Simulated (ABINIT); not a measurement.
## K2Se: electron–phonon self-energy of the band edges in ABINIT

Wanted: Fan–Migdal and Debye–Waller terms at the band edges of K2Se, and their convergence with the wavevector mesh.

Program: ABINIT 10.8.3. Level of theory: DFT LDA, scalar-relativistic, plane waves, PseudoDojo norm-conserving pseudopotentials. Results are calculated unless marked as measured.

## 1. The starting structure

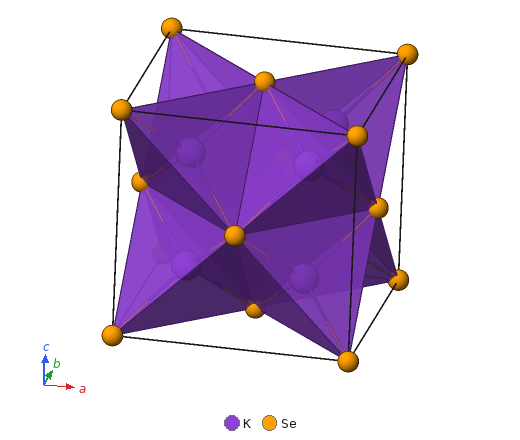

The cell as given, slightly off an axis (potassium purple, selenium orange). This picture shows the conventional cell, with its axes. Some periodic images of atoms are drawn too.

## 2. Relaxation

Band edges move by tens of meV for each per cent of volume, so cell and ions are relaxed before anything is read from the bands.

File relax.abi:

```
# relaxation
ionmov 2
optcell 2
ecutsm 0.5
dilatmx 1.08
ntime 40
tolmxf 2.0d-06
tolvrs 1.0d-14
prtwf 0
prtden 0
chksymtnons 0

# basis, mesh and filling
ecut 43.0
ngkpt 4 4 4
nshiftk 1
shiftk 0.0 0.0 0.0
istwfk *1
occopt 1
nband 17
nstep 100
diemac 9.0
prtebands 0
prtgsr 0

# cell and atoms
acell 10.2569641 10.2569641 10.2569641
rprim 
    -0.7071067812 0.0 0.7071067812
    0.0 0.7071067812 0.7071067812
    -0.7071067812 0.7071067812 0.0
ntypat 2
znucl 19 34
natom 3
typat 1 1 2
xred 
    0.75 0.75 0.75
    0.25 0.25 0.25
    0.0 0.0 0.0
pp_dirpath "./pseudo"
pseudos "K.upf, Se.upf"
```

Launch:

```console
$ OMP_NUM_THREADS=1 mpirun -n 8 abinit relax.abi > relax.log
```

Numbers of over 12 decimals in the logs are rounded to 6 here.

What it wrote:

```text
[banners, grids, parts of the stress and lines that vanish by symmetry left out]
- input  file    -> relax.abi
- output file    -> relax.abo
- root for input  files -> relaxi
[...]
Symmetries : space group Fm -3 m (#225); Bravais cF (face-center cubic)
[...]
mpw =       12976          nfft =      373248          nkpt =           8
[...]
== DATASET  1 ==================================================================
[...]
sigma(2 2)=  1.52567384E-08  sigma(3 1)=  0.00000000E+00
  sigma(3 3)=  1.52567384E-08  sigma(2 1)=  0.00000000E+00
[...]
- sigma(1 1)=  4.48868742E-04  sigma(3 2)=  0.00000000E+00
- sigma(2 2)=  4.48868742E-04  sigma(3 1)=  0.00000000E+00
- sigma(3 3)=  4.48868742E-04  sigma(2 1)=  0.00000000E+00
[...]
fcart     -4.9788899579E-32 -1.4936669874E-31  4.9788899579E-32
           strten      1.5256738436E-08  1.5256738438E-08  1.5256738436E-08
================================================================================

[key lines of the parts left out:]
pressure_GPa:  -4.4887E-04
Total energy (etotal) [Ha]= -1.81148051055400E+02
```

The job ended after 98 s (8 MPI ranks of Intel Xeon 6975P-C (Granite Rapids), shared host; peak memory 0.17 GiB; 13 min of CPU time).

Step by step:

```
step  energy less that of the first step (eV)  largest force (eV/Å)  volume (Å³)
   1                                   0.0000                0.0000       113.07
   2                                  -0.0047                0.0000       112.55
   3                                  -0.0475                0.0000       102.28
   4                                  -0.0484                0.0000       103.64
   5                                  -0.0484                0.0000       103.49
```

```
conventional cell, symmetrised  before  after  change
                         a (Å)   7.676  7.453  -2.9 %
                         b (Å)   7.676  7.453  -2.9 %
                         c (Å)   7.676  7.453  -2.9 %
              volume (Å³/atom)   37.69  34.50  -8.5 %
```

The relaxed structure:

```xyz
3
Lattice="-3.7264 0.0000 3.7264 0.0000 3.7264 3.7264 -3.7264 3.7264 0.0000" Properties=species:S:1:pos:R:3 pbc="T T T"
K    -5.5896    5.5896    5.5896
K    -1.8632    1.8632    1.8632
Se    0.0000    0.0000    0.0000
```

This step gave:

| Quantity | Value |
| --- | --- |
| free energy | -4929.2896 eV |
| volume per atom | 34.50 Å³ |
| pressure | -4.49e-4 GPa |

The cell shrank by 8.5 % in volume.

## 3. Ground state

The ground state, with its potential written out for the Sternheimer part of the self-energy.

File gs.abi:

```
# ground state
tolvrs 1.0d-16
prtden 1
prtwf 1

# basis, mesh and filling
ecut 43.0
ngkpt 4 4 4
nshiftk 1
shiftk 0.0 0.0 0.0
istwfk *1
occopt 1
nband 17
nstep 100
diemac 9.0
prtebands 0
prtgsr 0

# cell and atoms
acell 9.958648083 9.958648083 9.958648083
rprim 
    -0.7071067812 0.0 0.7071067812
    0.0 0.7071067812 0.7071067812
    -0.7071067812 0.7071067812 0.0
ntypat 2
znucl 19 34
natom 3
typat 1 1 2
xred 
    0.75 0.75 0.75
    0.25 0.25 0.25
    0.0 0.0 0.0
pp_dirpath "./pseudo"
pseudos "K.upf, Se.upf"

prtpot 1
```

Launch:

```console
$ OMP_NUM_THREADS=1 mpirun -n 8 abinit gs.abi > gs.log
```

What it wrote:

```text
[banners, grids, parts of the stress and lines that vanish by symmetry left out]
- input  file    -> gs.abi
- output file    -> gs.abo
- root for input  files -> gsi
[...]
Symmetries : space group Fm -3 m (#225); Bravais cF (face-center cubic)
[...]
mpw =        9420          nfft =      216000          nkpt =           8
[...]
== DATASET  1 ==================================================================
[...]
sigma(1 1)=  1.50739679E-07  sigma(3 2)=  0.00000000E+00
  sigma(2 2)=  1.50739679E-07  sigma(3 1)=  0.00000000E+00
  sigma(3 3)=  1.50739679E-07  sigma(2 1)=  0.00000000E+00
[...]
- sigma(1 1)=  4.43491448E-03  sigma(3 2)=  0.00000000E+00
- sigma(2 2)=  4.43491448E-03  sigma(3 1)=  0.00000000E+00
- sigma(3 3)=  4.43491448E-03  sigma(2 1)=  0.00000000E+00
[...]
fcart      9.9577799152E-32  1.4936669873E-31  4.9788899576E-32
           strten      1.5073967939E-07  1.5073967939E-07  1.5073967939E-07
================================================================================

[key lines of the parts left out:]
pressure_GPa:  -4.4349E-03
```

Wall time 18 s (8 MPI ranks); peak memory 0.13 GiB; 2.4 min of CPU time.

Numbers from this step:

* pressure: -0.004435 GPa

The run ends at a pressure of 0.00 GPa.

## 4. Phonons and first-order potentials

Phonons and first-order potentials on the 4×4×4 mesh, with the field response for the long-range dipole terms.

File dfpt.abi:

```
ndtset 9

# common to the responses
getwfk_filepath "gso_WFK"
nqpt 1
kptopt 3
rfphon 1
rfatpol 1 3
rfdir 1 1 1
tolvrs 1.0d-08
prtpot 1
prtwf 0
prepgkk 0

# d/dk
qpt1 0.0 0.0 0.0
kptopt1 2
rfphon1 0
rfelfd1 2
iscf1 -3
tolvrs1 0.0
tolwfr1 1.0d-18
prtwf1 1
prtpot1 0

# zone centre: displacements and field
qpt2 0.0 0.0 0.0
kptopt2 2
rfelfd2 3
getddk2 1

# the other wavevectors
qpt3 0.25 0.0 0.0
qpt4 0.5 0.0 0.0
qpt5 0.25 0.25 0.0
qpt6 0.5 0.25 0.0
qpt7 -0.25 0.25 0.0
qpt8 0.5 0.5 0.0
qpt9 -0.25 0.5 0.25
getwfq_filepath3 "gso_WFK"
getwfq_filepath4 "gso_WFK"
getwfq_filepath5 "gso_WFK"
getwfq_filepath6 "gso_WFK"
getwfq_filepath7 "gso_WFK"
getwfq_filepath8 "gso_WFK"
getwfq_filepath9 "gso_WFK"

# basis, mesh and filling
ecut 43.0
ngkpt 4 4 4
nshiftk 1
shiftk 0.0 0.0 0.0
istwfk *1
occopt 1
nband 17
nstep 100
diemac 9.0
prtebands 0
prtgsr 0

# cell and atoms
acell 9.958648083 9.958648083 9.958648083
rprim 
    -0.7071067812 0.0 0.7071067812
    0.0 0.7071067812 0.7071067812
    -0.7071067812 0.7071067812 0.0
ntypat 2
znucl 19 34
natom 3
typat 1 1 2
xred 
    0.75 0.75 0.75
    0.25 0.25 0.25
    0.0 0.0 0.0
pp_dirpath "./pseudo"
pseudos "K.upf, Se.upf"
```

Launch:

```console
$ OMP_NUM_THREADS=1 mpirun -n 8 abinit dfpt.abi > dfpt.log
```

What it wrote:

```text
[banners, grids, parts of the stress and lines that vanish by symmetry left out]
- input  file    -> dfpt.abi
- output file    -> dfpt.abo
- root for input  files -> dfpti
[...]
DATASET    1 : space group Fm -3 m (#225); Bravais cF (face-center cubic)
[...]
nfft =      216000          nkpt =          36
[...]
DATASET    2 : space group Fm -3 m (#225); Bravais cF (face-center cubic)
[...]
nfft =      216000          nkpt =          36
[...]
ETOT 12   3.469029     -5.821E-11 1.281E-13 1.400E-08
 ETOT 13   3.469029      7.567E-10 1.232E-14 9.513E-10
 At SCF step   13       vres2   =  9.51E-10 < tolvrs=  1.00E-08 =>converged.
[...]
Phonon wavevector (reduced coordinates) : -0.25000  0.50000  0.25000
 Phonon energies in Hartree :
[...]
Phonon frequencies in cm-1    :
-  8.467491E+01  8.542905E+01  8.664156E+01  9.273188E+01  9.273188E+01
-  1.285749E+02  1.285749E+02  1.475029E+02  1.532739E+02
[...]
fcart7     0.0000000000E+00  0.0000000000E+00  0.0000000000E+00
   
================================================================================
```

Elapsed: 38 min, on 8 MPI ranks; peak memory 0.24 GiB; 5.1 h of CPU time.

ε∞:

```
3.51 0.00 0.00
0.00 3.51 0.00
0.00 0.00 3.51
```

The ε∞ is isotropic, 3.51.

## 5. Bands for the sum

The sum over wavevectors needs wavefunctions at k + q, with a few empty bands.

File nscf4_27.abi:

```
# bands on the mesh of the sum
iscf -2
getden_filepath "gso_DEN"
tolwfr 1.0d-16
nbdbuf 4
prtwf 1

# basis, mesh and filling
ecut 43.0
ngkpt 4 4 4
nshiftk 1
shiftk 0.0 0.0 0.0
istwfk *1
occopt 1
nband 31
nstep 100
diemac 9.0
prtebands 0
prtgsr 0

# cell and atoms
acell 9.958648083 9.958648083 9.958648083
rprim 
    -0.7071067812 0.0 0.7071067812
    0.0 0.7071067812 0.7071067812
    -0.7071067812 0.7071067812 0.0
ntypat 2
znucl 19 34
natom 3
typat 1 1 2
xred 
    0.75 0.75 0.75
    0.25 0.25 0.25
    0.0 0.0 0.0
pp_dirpath "./pseudo"
pseudos "K.upf, Se.upf"
```

Launch:

```console
$ OMP_NUM_THREADS=1 mpirun -n 8 abinit nscf4_27.abi > nscf4_27.log
```

What it wrote:

```text
[banners, grids, parts of the stress and lines that vanish by symmetry left out]
- input  file    -> nscf4_27.abi
- output file    -> nscf4_27.abo
- root for input  files -> nscf4_27i
[...]
Symmetries : space group Fm -3 m (#225); Bravais cF (face-center cubic)
[...]
mpw =        9420          nfft =      216000          nkpt =           8
[...]
== DATASET  1 ==================================================================
[...]
cutoff_energies: {ecut:  43.0, pawecutdg:  -1.0, }
[...]
-outvars: echo values of variables after computation
            acell      9.9586480830E+00  9.9586480830E+00  9.9586480830E+00 Bohr
================================================================================
```

The job ended after 23 s (8 MPI ranks; peak memory 0.1 GiB; 3 min of CPU time).

This step gave:

```
gap on the mesh of this run : 2.074 eV
```

## 6. The electron–phonon self-energy, k-mesh 4×4×4, fine mesh 4×4×4

The Fan–Migdal and Debye–Waller terms at the band edges. High empty bands enter by the Sternheimer equation, and the divergence of polar coupling at the zone centre is integrated analytically.

File eph_q4.abi:

```
# electron-phonon self-energy
optdriver 7
eph_task 4
getddb_filepath "merged_DDB"
getdvdb_filepath "merged_DVDB"
getwfk_filepath "nscf4_27o_WFK"
getpot_filepath "gso_POT"
ddb_ngqpt 4 4 4
eph_ngqpt_fine 4 4 4
eph_stern 1
eph_intmeth 1
zcut 0.01 eV
tmesh 0.0 100.0 9
gw_qprange 0
symsigma 1
eph_frohl_ntheta 12
nfreqsp 241
freqspmax 2.4 eV
prtphdos 0
mixprec 1
boxcutmin 1.1
tolwfr 1.0d-14

# basis, mesh and filling
ecut 43.0
ngkpt 4 4 4
nshiftk 1
shiftk 0.0 0.0 0.0
istwfk *1
occopt 1
nband 27
nstep 100
diemac 9.0
prtebands 0
prtgsr 0

# cell and atoms
acell 9.958648083 9.958648083 9.958648083
rprim 
    -0.7071067812 0.0 0.7071067812
    0.0 0.7071067812 0.7071067812
    -0.7071067812 0.7071067812 0.0
ntypat 2
znucl 19 34
natom 3
typat 1 1 2
xred 
    0.75 0.75 0.75
    0.25 0.25 0.25
    0.0 0.0 0.0
pp_dirpath "./pseudo"
pseudos "K.upf, Se.upf"
```

File mrgddb.in:

```
merged_DDB
merged
8
dfpto_DS2_DDB
dfpto_DS3_DDB
dfpto_DS4_DDB
dfpto_DS5_DDB
dfpto_DS6_DDB
dfpto_DS7_DDB
dfpto_DS8_DDB
dfpto_DS9_DDB
```

File mrgdv.in:

```
merged_DVDB
merged
28
dfpto_DS2_POT1
dfpto_DS2_POT7
dfpto_DS3_POT1
dfpto_DS3_POT2
dfpto_DS3_POT7
dfpto_DS3_POT8
dfpto_DS4_POT1
dfpto_DS4_POT2
dfpto_DS4_POT7
dfpto_DS4_POT8
dfpto_DS5_POT1
dfpto_DS5_POT7
dfpto_DS6_POT1
dfpto_DS6_POT2
dfpto_DS6_POT3
dfpto_DS6_POT7
dfpto_DS6_POT8
dfpto_DS6_POT9
dfpto_DS7_POT1
dfpto_DS7_POT3
dfpto_DS7_POT7
dfpto_DS7_POT9
dfpto_DS8_POT1
dfpto_DS8_POT7
dfpto_DS9_POT1
dfpto_DS9_POT2
dfpto_DS9_POT7
dfpto_DS9_POT8
```

Launch:

```console
$ OMP_NUM_THREADS=1 mpirun -n 8 abinit eph_q4.abi > eph_q4.log
```

What it wrote:

```text
[banners, grids, parts of the stress and lines that vanish by symmetry left out]
- input  file    -> eph_q4.abi
- output file    -> eph_q4.abo
- root for input  files -> eph_q4i
[...]
Symmetries : space group Fm -3 m (#225); Bravais cF (face-center cubic)
[...]
mpw =        9420          nfft =       46656          nkpt =           8
[...]
== DATASET  1 ==================================================================
[...]
cutoff_energies: {ecut:  43.0, pawecutdg:  -1.0, }
[...]
Dielectric Tensor and Effective Charges
[...]
Effective charge tensors after
[...]
Integrating Frohlich model in small sphere around Gamma to accelerate qpt convergence
[...]
Phonon-resolved contributions to Sigma^{FM}(w=e_KS):
[...]
Final results in eV.
[...]
Phonon-resolved contributions to Sigma^{FM}(w=e_KS):
[...]
fcart      0.0000000000E+00  0.0000000000E+00  0.0000000000E+00
           strten      0.0000000000E+00  0.0000000000E+00  0.0000000000E+00
================================================================================
```

The job ended after 17 s (8 MPI ranks; peak memory 0.15 GiB).

Bands 1 to 17 are filled; E_QP and Z are left blank where the level sits near a pole and the linearised equation fails. Self energy, by row:

```
T (K)   k1   k2  k3  band  E_KS (eV)  E_QP (eV)  E_QP - E_KS (eV)  Re Sigma(E_KS) (eV)  Im Sigma(E_KS) (eV)      Z  Fan-Migdal (eV)  Debye-Waller (eV)
    0  0.5  0.5   0    16      1.571      1.667             0.096                0.157               -0.007  0.613           -0.118              0.275
    0  0.5  0.5   0    17      1.571      1.667             0.096                0.157               -0.007  0.613           -0.118              0.275
    0  0.5  0.5   0    18      4.751      4.643            -0.107               -0.137               -0.004  0.785           -0.503              0.367
  300  0.5  0.5   0    16      1.571          -                 -                0.286               -0.065      -           -1.239              1.524
  300  0.5  0.5   0    17      1.571          -                 -                0.286               -0.065      -           -1.239              1.524
  300  0.5  0.5   0    18      4.751          -                 -               -0.189               -0.013      -           -2.097              1.908
  600  0.5  0.5   0    16      1.571          -                 -                0.467               -0.148      -           -2.552              3.019
  600  0.5  0.5   0    17      1.571          -                 -                0.467               -0.148      -           -2.552              3.019
  600  0.5  0.5   0    18      4.751          -                 -               -0.264               -0.026      -           -4.036              3.773
    0    0    0   0    15      1.344          -                 -                0.091               -0.073      -            -0.11                0.2
    0    0    0   0    16      1.344          -                 -                0.091               -0.073      -            -0.11                0.2
    0    0    0   0    17      1.344          -                 -                0.091               -0.073      -            -0.11                0.2
    0    0    0   0    18      3.645      3.525             -0.12               -0.121                    0  0.991           -0.355              0.235
  300    0    0   0    15      1.344          -                 -                0.036               -0.171      -           -1.116              1.152
  300    0    0   0    16      1.344          -                 -                0.036               -0.171      -           -1.116              1.152
  300    0    0   0    17      1.344          -                 -                0.036               -0.171      -           -1.116              1.152
  300    0    0   0    18      3.645      3.498            -0.147               -0.152                    0  0.962           -1.387              1.235
  600    0    0   0    15      1.344          -                 -               -0.043               -0.306      -           -2.325              2.282
  600    0    0   0    16      1.344          -                 -               -0.043               -0.306      -           -2.325              2.282
  600    0    0   0    17      1.344          -                 -               -0.043               -0.306      -           -2.325              2.282
  600    0    0   0    18      3.645      3.465             -0.18               -0.194               -0.001  0.927           -2.636              2.442
```

Non-adiabatic Allen-Heine-Cardona theory, fixed cell. The shift of the fundamental gap, on the mass shell by temperature:

```
temperature (K)  shift of the fundamental gap, on the mass shell (meV)
              0                                                   -278
            100                                                   -302
            200                                                   -367
            300                                                   -438
            400                                                   -511
            500                                                   -586
            600                                                   -661
            700                                                   -736
            800                                                   -811
```

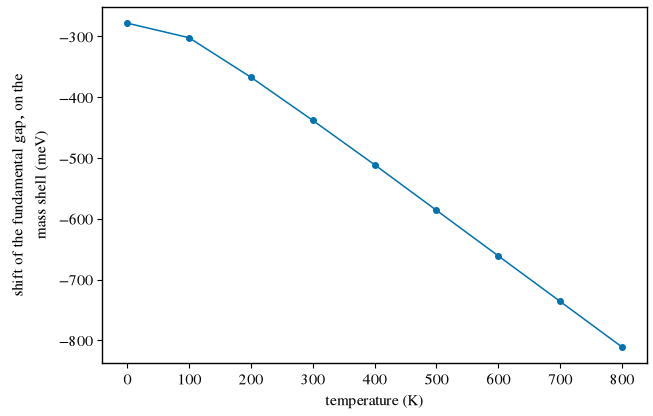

Shift of the fundamental gap, on the mass shell, plotted against temperature.

[end of part 1 of 3]

[Launcher and loader lines and one remark on files are left out of these logs.]

[Logs are printed without paths, hosts, clocks, repeated set-up lines and the standing remarks that a program may print on its own settings, such as how far it seeks lower states.]

[Hosts, paths, dates, database ids (printed as entryN), source tags and the programs' standing remarks are cut or masked in the printed files.]
